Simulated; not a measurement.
# Band structure of LaSi₂, by element

LaSi₂ in the tetragonal space group I4₁/amd; a = 4.281 Å and c = 13.750 Å. Calculated with the LDA+U functional (a plane-wave cutoff of 420 eV and 14 × 14 × 14 k-points). The size of the dots shows how much of each state lies on each element, as shares of the weight projected on atoms.

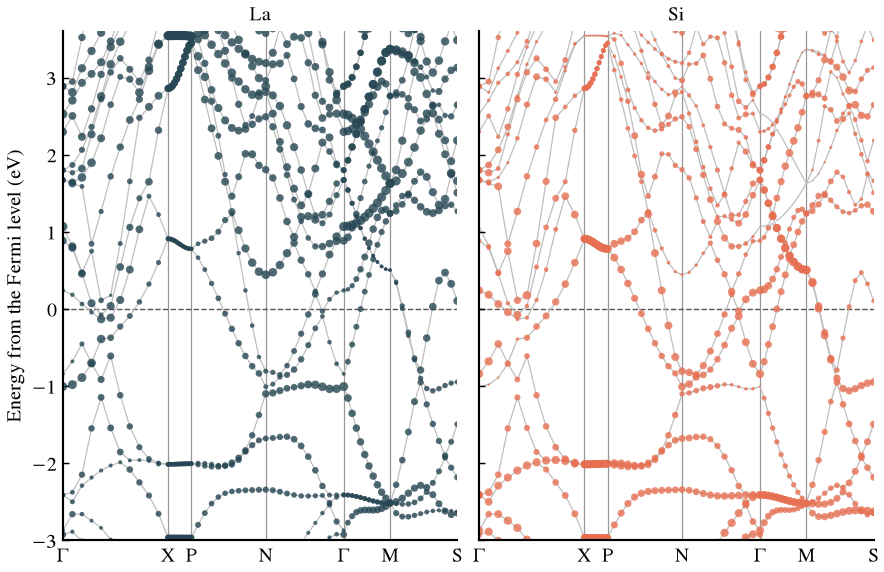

Within 0.3 eV of the Fermi level the states on these lines have 58 % of their weight on Si and 42 % on La.

Cost of the run (SCF, bands and DOS, LDA+U, LaSi2, 6 atoms, k-mesh 14×14×14, cutoff 420 eV, dense mesh 18×18×18): 41 s of wall time on 4 threads of Arm Neoverse V2, shared host.
